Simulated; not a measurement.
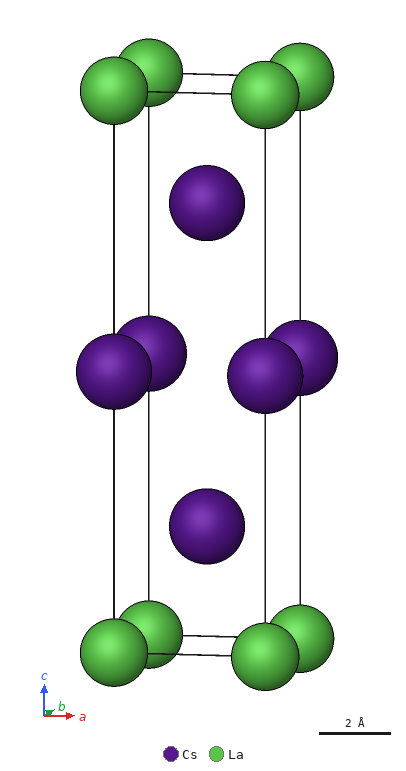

A spheres-only rendering, viewed slightly off an axis. The box is the conventional unit cell; atoms on or close to its faces, edges and corners are drawn wherever they repeat. Cell: a = 4.41 Å, b = 4.41 Å, c = 16.07 Å, α = 90.00°, β = 90.00°, γ = 90.00°.

The cell started as a structure type filled with these elements by a generator (whether the compound takes this form wasn't checked). Earlier steps of the study may have refined or changed the cell and positions. The program was used for an electronic-structure calculation on it.

Q: What structure is drawn here?

A: The material is Cs$_{3}$La. Its lattice is primitive tetragonal, its space group P4/mmm (No. 123). The cell holds 4 atoms (3 Cs, 1 La), Z = 1. La is linked to eight Cs and four La in a cuboctahedral arrangement (about 4.6 Å to Cs, 4.4 Å to La). Cs takes two kinds of site: 2h with four Cs and four La (about 4.4 Å to Cs, 4.6 Å to La); 1b with four Cs in a square planar arrangement at about 4.4 Å.

Results below were computed with an electronic-structure code, DFT PBE, scalar-relativistic, plane waves, PAW; the settings were E_cut = 420 eV, a 10×10×4 mesh of k-points, Gaussian smearing of 0.1 eV, no spin polarisation.

Q: How large a gap does the method give, if there is one?

A: A metal: bands cross the Fermi level.

Q: Give the Bader charge of each element.

A: Cs 0.00 to +0.24 e; La -0.47 e.

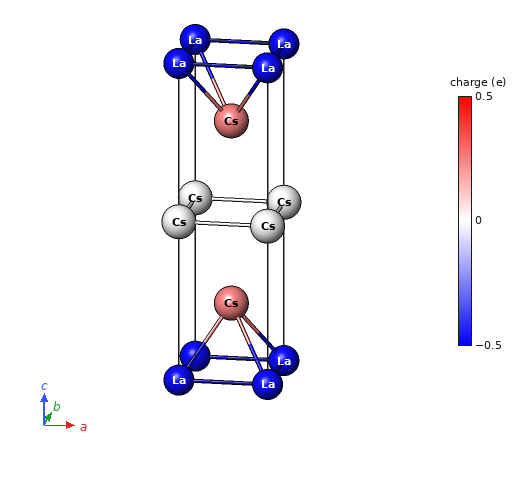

The atoms coloured by those charges. The run's cell of 4 atoms is drawn.

Q: Are forces and stress small enough to call this relaxed?

A: Yes. The largest force is 0.01 eV/Å. The pressure is 0.0 GPa, close to zero.
